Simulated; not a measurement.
# The self-interstitial I_i (8-fold void) in NaI (Fm-3m) at charge +1

How does the lattice of NaI (Fm-3m) respond to I_i (8-fold void) at charge +1, and which states lie at the filling edge? The model is a cell of 54 host atoms with 1 I put in.

Main program and level: unnamed code; plane-wave PAW DFT, PBEsol; relaxation and single points of a defect supercell at fixed charge in a uniform background.

### 1. Starting point

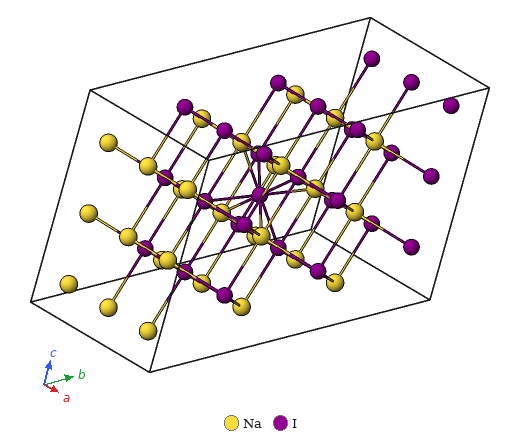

The cell as given, slightly off an axis (sodium yellow, iodine purple). Bonds to atoms that aren't drawn are left out.

The cell holds 55 atoms: 27 Na and 28 I. Its edges and angles: a = 13.582 Å, b = 13.582 Å, c = 13.582 Å, α = 60.0°, β = 60.0°, γ = 60.0°. It derives from NaI (space group Fm-3m). Nearest the centre at fractional (0.750, 0.083, 0.750): I55 at 0.00 Å, I54 at 2.77 Å, Na41 at 2.77 Å, Na5 at 2.77 Å, I24 at 2.77 Å, Na37 at 2.77 Å, I40 at 2.77 Å, Na47 at 2.77 Å. The cell carries charge +1.

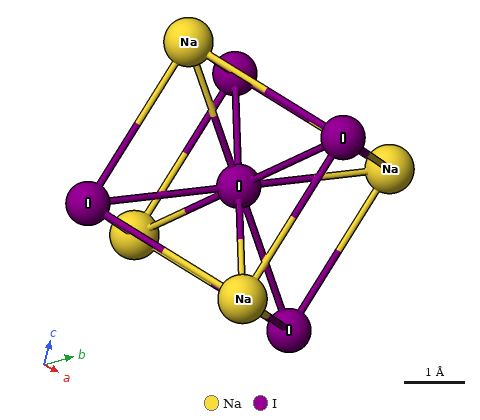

The atoms within 5 Å of the centre.

The host's dielectric constants go in as inputs: 3.48 for the electrons alone, 7.34 with the ions, from a response run on this crystal (DFPT, PBEsol) at that run's own cell.

The cell's shortest repeat is 13.6 Å.

### 2. Relaxing the atoms, PBEsol

Random displacements of about 0.05 Å break the site symmetry at the start, so that the relaxation can reach a distorted minimum if there is one. Forces are taken at one point at (¼, ¼, ¼). The cell holds 1 electron fewer than the neutral one, with a uniform background that keeps it neutral on the whole.

A first try with fixed occupations did not converge (80 cycles in all, 3 min). This run has a Fermi–Dirac width of 0.01 eV.

Contents of qp1.relax_smeared/input.yaml:

```yaml
crystal:
  lattice:
    - [0.0, 9.60390783, 9.60390783]
    - [9.60390783, 0.0, 9.60390783]
    - [9.60390783, 9.60390783, 0.0]
  atoms:
    - { symbol: Na, position: [0.0, 0.0, 0.0] }
    - { symbol: I, position: [0.16666667, 0.16666667, 0.16666667] }
    - { symbol: Na, position: [0.0, 0.0, 0.33333333] }
    - { symbol: I, position: [0.16666667, 0.16666667, 0.5] }
    - { symbol: Na, position: [0.0, 0.0, 0.66666667] }
    - { symbol: I, position: [0.16666667, 0.16666667, 0.83333333] }
    - { symbol: Na, position: [0.0, 0.33333333, 0.0] }
    - { symbol: I, position: [0.16666667, 0.5, 0.16666667] }
    - { symbol: Na, position: [0.0, 0.33333333, 0.33333333] }
    - { symbol: I, position: [0.16666667, 0.5, 0.5] }
    - { symbol: Na, position: [0.0, 0.33333333, 0.66666667] }
    - { symbol: I, position: [0.16666667, 0.5, 0.83333333] }
    - { symbol: Na, position: [0.0, 0.66666667, 0.0] }
    - { symbol: I, position: [0.16666667, 0.83333333, 0.16666667] }
    - { symbol: Na, position: [0.0, 0.66666667, 0.33333333] }
    - { symbol: I, position: [0.16666667, 0.83333333, 0.5] }
    - { symbol: Na, position: [0.0, 0.66666667, 0.66666667] }
    - { symbol: I, position: [0.16666667, 0.83333333, 0.83333333] }
    - { symbol: Na, position: [0.33333333, 0.0, 0.0] }
    - { symbol: I, position: [0.5, 0.16666667, 0.16666667] }
    - { symbol: Na, position: [0.33333333, 0.0, 0.33333333] }
    - { symbol: I, position: [0.5, 0.16666667, 0.5] }
    - { symbol: Na, position: [0.33333333, 0.0, 0.66666667] }
    - { symbol: I, position: [0.5, 0.16666667, 0.83333333] }
    - { symbol: Na, position: [0.33333333, 0.33333333, 0.0] }
    - { symbol: I, position: [0.5, 0.5, 0.16666667] }
    - { symbol: Na, position: [0.33333333, 0.33333333, 0.33333333] }
    - { symbol: I, position: [0.5, 0.5, 0.5] }
    - { symbol: Na, position: [0.33333333, 0.33333333, 0.66666667] }
    - { symbol: I, position: [0.5, 0.5, 0.83333333] }
    - { symbol: Na, position: [0.33333333, 0.66666667, 0.0] }
    - { symbol: I, position: [0.5, 0.83333333, 0.16666667] }
    - { symbol: Na, position: [0.33333333, 0.66666667, 0.33333333] }
    - { symbol: I, position: [0.5, 0.83333333, 0.5] }
    - { symbol: Na, position: [0.33333333, 0.66666667, 0.66666667] }
    - { symbol: I, position: [0.5, 0.83333333, 0.83333333] }
    - { symbol: Na, position: [0.66666667, 0.0, 0.0] }
    - { symbol: I, position: [0.83333333, 0.16666667, 0.16666667] }
    - { symbol: Na, position: [0.66666667, 0.0, 0.33333333] }
    - { symbol: I, position: [0.83333333, 0.16666667, 0.5] }
    - { symbol: Na, position: [0.66666667, 0.0, 0.66666667] }
    - { symbol: I, position: [0.83333333, 0.16666667, 0.83333333] }
    - { symbol: Na, position: [0.66666667, 0.33333333, 0.0] }
    - { symbol: I, position: [0.83333333, 0.5, 0.16666667] }
    - { symbol: Na, position: [0.66666667, 0.33333333, 0.33333333] }
    - { symbol: I, position: [0.83333333, 0.5, 0.5] }
    - { symbol: Na, position: [0.66666667, 0.33333333, 0.66666667] }
    - { symbol: I, position: [0.83333333, 0.5, 0.83333333] }
    - { symbol: Na, position: [0.66666667, 0.66666667, 0.0] }
    - { symbol: I, position: [0.83333333, 0.83333333, 0.16666667] }
    - { symbol: Na, position: [0.66666667, 0.66666667, 0.33333333] }
    - { symbol: I, position: [0.83333333, 0.83333333, 0.5] }
    - { symbol: Na, position: [0.66666667, 0.66666667, 0.66666667] }
    - { symbol: I, position: [0.83333333, 0.83333333, 0.83333333] }
    - { symbol: I, position: [0.75, 0.083333, 0.75] }
  host:
    repeats: [3, 3, 3]
    atoms:
      - { symbol: Na, position: [0.0, 0.0, 0.0] }
      - { symbol: I, position: [0.5, 0.5, 0.5] }
total_charge: 1
basis:
  ecutwfc: 420
  xc_grid: 2
hamiltonian:
  xc: pbesol
  pseudopotentials: { kind: paw, paw: { folder: soft_1 }, xc_functional: pbe }
kpoints:
  mp_grid: { grid: [1, 1, 1], shift: [0.25, 0.25, 0.25] }
scf:
  occupations: { method: fermi_dirac, width: 0.01 }
  max_iter: 80
output:
  forces: true
  charged_corrections:
    epsilon: 3.48
    static_epsilon: 7.34
    defect_position: [0.75, 0.083333, 0.75]
relax:
  f_tol: 0.02
  max_steps: 80
  random_displacement: { amplitude: 0.05, seed: 9228 }
checkpoint:
  write: "../qp1.relax_smeared.run"
  compress: false
  write_wavefunctions: true
  write_every: 100000
```

Started as:

```
$ dft run input.yaml --threads 4 --pin off --max-ram 15073MiB --backend cpu --events-out ev --progress --plain --runs-dir out
```

Numbers of over 12 decimals in the logs are rounded to 6 here.

Output:

```text
[... repeated set-up lines and file paths are left out, and long positions are rounded to six places ...]
Engine: dft, aarch64-unknown-linux-gnu
Pseudopotentials: kind: paw
Pseudopotential: Na, paw, valence charge 9, recommended cutoff 420 eV (normal), soft_1/Na.paw
Pseudopotential: I, paw, valence charge 17, recommended cutoff 420 eV (normal), soft_1/I.paw
Functional definition: PBEsol
  exchange = pbesol_x
  correlation = pbesol_c
Crystal: 55 atoms, lattice volume = 1771.634 Å³
Basis set: ecut = 420 eV, 34621 PW (Γ), exchange–correlation on 192×192×192 points (8 copies of the dense FFT grid, shifted against one another)
Bands: 431, of which v1, the nominal top of the filled ones, is band 359 counted from 1 (358 counted from 0)
Symmetry: 1 space group operations
k-points: 1
Non-local potential: Na, projectors of the file, l = 0: 3, l = 1: 2, l = 2: 1
Non-local potential: I, projectors of the file, l = 0: 2, l = 1: 2, l = 2: 2, l = 3: 1
PAW form: soft (Blöchl's): semilocal exchange-correlation on the pseudo side does not see the compensation charge
PAW frozen core: Na, regenerated for the run's functional, and the local potential with it (the file was generated under x = pbe(κ = 0.804, μ = 0.219515), c = pbe(β = 0.066725))
PAW frozen core: I, regenerated for the run's functional, and the local potential with it (the file was generated under x = pbe(κ = 0.804, μ = 0.219515), c = pbe(β = 0.066725))
PAW one-centre angular grid: Na, 110 points (default); XC on 64 Gauss nodes
PAW one-centre angular grid: I, 590 points (default); XC on 64 Gauss nodes
Initial density: superposition of atomic densities (chi_scale 0.1, normalization cell, long waves kept (reshape's long-wave potential 0.21 eV rms))
Initial wavefunctions: pseudopotential atomic-orbital guess
Functional: x = pbesol(κ = 0.804, μ = 0.123457), c = pbesol(β = 0.046)
SCF iter   1: F=—  HF=-248055.358214 eV  |F-HF|=—  |Δ(HF+E_count)|=         —  Δρ=6.33e-2  dr2=7.83e1  ethr=3.10e-3  ⟨swp⟩=6.0  Hψ=1561  notcnv=0  defer=46
preconditioner: auto → Resta (q_TF=auto, 2.347 Å⁻¹)  ε∞=3.8  [insulator: Δε(μ)=0.099 eV  Ē_g=6.819 eV  σ=0.010 eV  W_gap=0.99  n_scr=386 (ndim 8)  ℏωp=11.4 eV  f_vac=0.005  D(μ)=2.77/eV (n_scr^D=0)  ε∞_Penn≈3.8]
SCF iter   2: F=—  HF=-248026.128390 eV  |F-HF|=—  |Δ(HF+E_count)|=    2.92e1  Δρ=2.31e-2  dr2=1.41e1  ethr=3.10e-3  ⟨swp⟩=4.0  Hψ=871  notcnv=0  defer=66
SCF iter   3: F=—  HF=-248021.260558 eV  |F-HF|=—  |Δ(HF+E_count)|=    4.87e0  Δρ=1.07e-2  dr2=3.65e0  ethr=1.97e-3  ⟨swp⟩=5.0  Hψ=707  notcnv=0  defer=65
SCF iter   4: F=—  HF=-248020.387547 eV  |F-HF|=—  |Δ(HF+E_count)|=   8.73e-1  Δρ=6.78e-3  dr2=1.26e0  ethr=5.08e-4  ⟨swp⟩=5.0  Hψ=847  notcnv=0  defer=65
SCF iter   5: F=—  HF=-248020.331750 eV  |F-HF|=—  |Δ(HF+E_count)|=   5.58e-2  Δρ=5.66e-3  dr2=8.18e-1  ethr=1.75e-4  ⟨swp⟩=7.0  Hψ=725  notcnv=0  defer=65
SCF iter   6: F=—  HF=-248020.272815 eV  |F-HF|=—  |Δ(HF+E_count)|=   5.89e-2  Δρ=5.43e-3  dr2=7.02e-1  ethr=1.14e-4  ⟨swp⟩=4.0  Hψ=623  notcnv=0  defer=65
SCF iter   7: F=—  HF=-248020.222806 eV  |F-HF|=—  |Δ(HF+E_count)|=   5.00e-2  Δρ=2.84e-3  dr2=2.01e-1  ethr=9.78e-5  ⟨swp⟩=4.0  Hψ=486  notcnv=0  defer=65
SCF iter   8: F=—  HF=-248020.238672 eV  |F-HF|=—  |Δ(HF+E_count)|=   1.59e-2  Δρ=4.66e-3  dr2=6.97e-1  ethr=2.80e-5  ⟨swp⟩=7.0  Hψ=725  notcnv=0  defer=65  recentre
SCF iter   9: F=—  HF=-248020.221589 eV  |F-HF|=—  |Δ(HF+E_count)|=   1.71e-2  Δρ=3.79e-3  dr2=4.26e-1  ethr=2.80e-5  ⟨swp⟩=6.0  Hψ=720  notcnv=0  defer=65
SCF iter  10: F=—  HF=-248020.215320 eV  |F-HF|=—  |Δ(HF+E_count)|=   6.27e-3  Δρ=3.44e-3  dr2=3.46e-1  ethr=2.80e-5  ⟨swp⟩=4.0  Hψ=619  notcnv=0  defer=65
SCF iter  11: F=—  HF=-248020.206189 eV  |F-HF|=—  |Δ(HF+E_count)|=   9.13e-3  Δρ=2.04e-3  dr2=1.20e-1  ethr=2.80e-5  ⟨swp⟩=1.0  Hψ=366  notcnv=0  defer=65
SCF iter  12: F=—  HF=-248020.202787 eV  |F-HF|=—  |Δ(HF+E_count)|=   3.40e-3  Δρ=1.03e-3  dr2=3.06e-2  ethr=1.67e-5  ⟨swp⟩=4.0  Hψ=489  notcnv=0  defer=65
SCF iter  13: F=—  HF=-248020.201554 eV  |F-HF|=—  |Δ(HF+E_count)|=   1.23e-3  Δρ=4.55e-4  dr2=6.02e-3  ethr=4.26e-6  ⟨swp⟩=4.0  Hψ=369  notcnv=0  defer=65
SCF iter  14: F=—  HF=-248020.199897 eV  |F-HF|=—  |Δ(HF+E_count)|=   1.66e-3  Δρ=1.70e-4  dr2=9.07e-4  ethr=8.38e-7  ⟨swp⟩=2.0  Hψ=434  notcnv=0  defer=65
SCF iter  15: F=—  HF=-248020.199879 eV  |F-HF|=—  |Δ(HF+E_count)|=   1.81e-5  Δρ=6.35e-5  dr2=1.31e-4  ethr=1.26e-7  ⟨swp⟩=2.0  Hψ=479  notcnv=0  defer=65
SCF iter  16: F=—  HF=-248020.199879 eV  |F-HF|=—  |Δ(HF+E_count)|=   7.43e-7  Δρ=6.18e-5  dr2=1.22e-4  ethr=1.83e-8  ⟨swp⟩=1.0  Hψ=366  notcnv=0  defer=65
SCF iter  17: F=—  HF=-248020.199876 eV  |F-HF|=—  |Δ(HF+E_count)|=   2.44e-6  Δρ=3.14e-5  dr2=2.78e-5  ethr=1.70e-8  ⟨swp⟩=1.0  Hψ=366  notcnv=0  defer=65
SCF iter  18: F=-248020.199874 eV  HF=-248020.199875 eV  |F-HF|=8.68e-7  |Δ(HF+E_count)|=   1.13e-6  Δρ=4.96e-6  dr2=1.09e-6  ethr=1.39e-9  ⟨swp⟩=4.0  Hψ=1220  notcnv=0
SCF 1 converged in 18 iterations: F = -248020.199874 eV  dr2 = 1.09e-6
  greatest PAW one-centre occupation: 0.999 electrons in one spin orbital (limit 2), on the Na atom at site 4 (counted from 0), in its partial waves of l = 0
relax step   1: F+E_penalty+E_count = -248020.19987411 eV  Δ(F+E_penalty+E_count) = +0.000e0 eV  max|allowed force component| = 2.532e0 eV/Å  Δτ_max = 0.0000 Å  (18 SCF iters, dr2 threshold 1.00e-5 eV, accepted)
[... the SCF cycles and remarks between the steps are left out from here to the last step ...]
relax step   2: F+E_penalty+E_count = -248022.52774181 eV  Δ(F+E_penalty+E_count) = -2.328e0 eV  max|allowed force component| = 1.399e0 eV/Å  Δτ_max = 0.1950 Å  (27 SCF iters, dr2 threshold 1.00e-4 eV, accepted)
relax step   3: F+E_penalty+E_count = -248023.99960215 eV  Δ(F+E_penalty+E_count) = -1.472e0 eV  max|allowed force component| = 1.372e0 eV/Å  Δτ_max = 0.1948 Å  (13 SCF iters, dr2 threshold 1.00e-4 eV, accepted)
relax step   4: F+E_penalty+E_count = -248024.80021747 eV  Δ(F+E_penalty+E_count) = -8.006e-1 eV  max|allowed force component| = 1.017e0 eV/Å  Δτ_max = 0.1978 Å  (6 SCF iters, dr2 threshold 1.00e-4 eV, accepted)
relax step   5: F+E_penalty+E_count = -248025.25254767 eV  Δ(F+E_penalty+E_count) = -4.523e-1 eV  max|allowed force component| = 6.760e-1 eV/Å  Δτ_max = 0.1948 Å  (5 SCF iters, dr2 threshold 1.00e-4 eV, accepted)
relax step   6: F+E_penalty+E_count = -248025.57168816 eV  Δ(F+E_penalty+E_count) = -3.191e-1 eV  max|allowed force component| = 5.112e-1 eV/Å  Δτ_max = 0.1949 Å  (5 SCF iters, dr2 threshold 1.00e-4 eV, accepted)
relax step   7: F+E_penalty+E_count = -248025.80034144 eV  Δ(F+E_penalty+E_count) = -2.287e-1 eV  max|allowed force component| = 5.804e-1 eV/Å  Δτ_max = 0.2000 Å  (6 SCF iters, dr2 threshold 1.00e-4 eV, accepted)
relax step   8: F+E_penalty+E_count = -248026.01664109 eV  Δ(F+E_penalty+E_count) = -2.163e-1 eV  max|allowed force component| = 5.466e-1 eV/Å  Δτ_max = 0.1966 Å  (5 SCF iters, dr2 threshold 1.00e-4 eV, accepted)
relax step   9: F+E_penalty+E_count = -248026.19857991 eV  Δ(F+E_penalty+E_count) = -1.819e-1 eV  max|allowed force component| = 3.946e-1 eV/Å  Δτ_max = 0.1939 Å  (5 SCF iters, dr2 threshold 1.00e-4 eV, accepted)
relax step  10: F+E_penalty+E_count = -248026.34713904 eV  Δ(F+E_penalty+E_count) = -1.486e-1 eV  max|allowed force component| = 1.952e-1 eV/Å  Δτ_max = 0.2000 Å  (5 SCF iters, dr2 threshold 8.12e-5 eV, accepted)
relax step  11: F+E_penalty+E_count = -248026.39427223 eV  Δ(F+E_penalty+E_count) = -4.713e-2 eV  max|allowed force component| = 6.993e-2 eV/Å  Δτ_max = 0.2000 Å  (6 SCF iters, dr2 threshold 9.32e-6 eV, accepted)
relax step  12: F+E_penalty+E_count = -248026.39711618 eV  Δ(F+E_penalty+E_count) = -2.844e-3 eV  max|allowed force component| = 7.692e-2 eV/Å  Δτ_max = 0.0300 Å  (6 SCF iters, dr2 threshold 6.28e-7 eV, accepted)
relax step  13: F+E_penalty+E_count = -248026.39914756 eV  Δ(F+E_penalty+E_count) = -2.031e-3 eV  max|allowed force component| = 7.764e-3 eV/Å  Δτ_max = 0.0343 Å  (6 SCF iters, dr2 threshold 7.60e-7 eV, accepted)
iter 1 solved again at ethr=2.43e-11 eV; its pass at ethr=3.10e-3 eV (dr2=1.74e-7 eV) is discarded
SCF iter   1: F=—  HF=-248026.399103 eV  |F-HF|=—  |Δ(HF+E_count)|=         —  Δρ=2.39e-6  dr2=1.75e-7  ethr=2.43e-11  ⟨swp⟩=1.0  Hψ=1197  notcnv=0  defer=67
SCF iter   2: F=-248026.399148 eV  HF=-248026.399148 eV  |F-HF|=3.50e-8  |Δ(HF+E_count)|=   4.51e-5  Δρ=1.39e-6  dr2=4.90e-8  ethr=1.39e-11  ⟨swp⟩=3.0  Hψ=1521  notcnv=0
SCF 14 converged in 2 iterations: F = -248026.399148 eV  dr2 = 4.90e-8
relax step  14: F+E_penalty+E_count = -248026.39914761 eV  Δ(F+E_penalty+E_count) = -4.887e-8 eV  max|allowed force component| = 7.966e-3 eV/Å  Δτ_max = 0.0000 Å  (2 SCF iters, accepted)
NSCF: frozen V_eff on 1 k-points
the band table was solved once a step of the walk had ended and its energy, with any forces and stress, was formed, with the checks that follow a solve (1711 applications of the Hamiltonian). They found nothing against the state; [...]
SCF converged after 2 iterations
Free energy (F): -248026.399148 eV
Harris-Foulkes:  -248026.399148 eV  (|F-HF|=3.50e-8)
Internal energy: -248026.399148 eV  (E = F + TS)
E sigma→0 (E₀):  -248026.399148 eV
Fermi energy:    4.490550 eV
--- Per-component energies (eV) ---
  E_band       = -16639.353521
  E_kinetic    = 7534.810553
  E_local      = -100062.633387  (includes V_loc(G=0)·N_el)
  E_nonlocal   = 10846.056304
  E_hartree    = 40662.984861
  E_xc         = -3985.070205
  E_vxc        = -4378.351135  (∫ρ·V_xc dr)
  E_paw        = -139392.645414  (= ΣΔE_a)
  E_vpaw       = -11905.134423  (= ΣTr[D̂ρ^β])
  E_aug_tail   = -0.068588  (compensation charges beyond the density's cutoff)
  E_ewald      = -63642.849810
  E_core_change = 13.016537  (= ΣΔE_core)
  E_smearing   = -0.000000  (= −TS)
  E_closure    = -0.000000  (closes the sum)
  E_deformation_potential = 10.767035  (in the stress; not in F)
  Σ components = -248026.399148   (vs F -248026.399148, Δ=0.00e0)
--- Forces (eV/Å), atoms counted from 1 ---
  atom   1  Na     0.00092342     0.00112692     0.00037494
  atom   2  I     -0.00099852    -0.00053160     0.00037268
  [... 2 atoms left out ...]
  atom   5  Na     0.00022154    -0.00237826    -0.00178327
  [... 18 atoms left out ...]
  atom  24  I      0.00133287     0.00022218     0.00046150
  [... 12 atoms left out ...]
  atom  37  Na     0.00161291     0.00099574    -0.00154019
  [... 2 atoms left out ...]
  atom  40  I      0.00073916    -0.00584912     0.00535061
  atom  41  Na     0.00008511     0.00184980     0.00215498
  atom  42  I      0.00228362    -0.00033719     0.00129649
  [... 4 atoms left out ...]
  atom  47  Na    -0.00221193    -0.00107833     0.00054669
  [... 4 atoms left out ...]
  atom  52  I      0.00023038    -0.00087295    -0.00081663
  [... 1 atom left out ...]
  atom  54  I      0.00061959     0.00796736    -0.00734751
  atom  55  I     -0.00020903    -0.00076629     0.00129755
  max |Σ_I F_I| component: 8.36e-5 eV/Å
--- Charged-cell corrections in eV (Makov–Payne, q = +1.000 e, ε = 7.340) ---
  F (periodic)     = -248026.399148  (uncorrected; the corrections below are reported, never added to it)
  E_corr1          = +0.234139  (monopole, q²α_M/2εL)
  F Makov-Payne    = -248026.165008  (F + E_corr1; no measured alignment; for a localised charge, not one spread in a band: unchecked)
  no potential alignment in this run, which stands beside a crystal: run the host's input off dft write-host-input, and read the two finished runs by dft place-levels (neither reads a slab, a wire or a sheet, whose cell leaves a vacuum)
--- Band table (eV) ---
  k-point 0: bands = ["-46.7146", "-46.7141", "-46.7083", "-46.7077", [... 423 left out ...] "11.4079", "11.4380", "11.4538", "11.4775"]
--- Relaxed structure (14 steps of the walk, 14 accepted, 0 SCFs on fresh bases) ---
  F+E_penalty+E_count = -248026.39914761 eV   max|allowed force component| = 7.966e-3 eV/Å
  atoms:
    - { symbol: Na, position: [-0.001621, 0.003955, 0.003655] }
    - { symbol: I, position: [0.163541, 0.170875, 0.167672] }
    [... 2 atoms left out ...]
    - { symbol: Na, position: [0.046484, 0.007137, 0.662430] }
    [... 18 atoms left out ...]
    - { symbol: I, position: [0.495645, 0.168709, 0.831637] }
    [... 12 atoms left out ...]
    - { symbol: Na, position: [0.662062, 0.006270, 0.003233] }
    [... 2 atoms left out ...]
    - { symbol: I, position: [0.832056, 0.197921, 0.471331] }
    - { symbol: Na, position: [0.617927, 0.006515, 0.661821] }
    - { symbol: I, position: [0.837218, 0.169110, 0.831940] }
    [... 4 atoms left out ...]
    - { symbol: Na, position: [0.661585, 0.339235, 0.671073] }
    [... 4 atoms left out ...]
    - { symbol: I, position: [0.827174, 0.836968, 0.500096] }
    [... 1 atom left out ...]
    - { symbol: I, position: [0.832134, 0.760251, 0.908866] }
    - { symbol: I, position: [0.832043, -0.026980, 0.696228] }
```

It took 9.8 min on 4 threads of Arm Neoverse V2, shared host; peak memory 4.1 GiB.

(Continued in part 2 of 2.)

[Logs are printed without paths, hosts, clocks, repeated set-up lines and the standing remarks that a program may print on its own settings, such as how far it seeks lower states.]

[Hosts, paths, dates, database ids (printed as entryN), source tags and the programs' standing remarks are cut or masked in the printed files.]

[A defect's name tells the site on which it was built; relaxed atoms can leave that site.]

[For some hosts the program warned that the k-mesh of the response run may be too coarse for force constants and the static dielectric constant; such warnings are not shown here.]
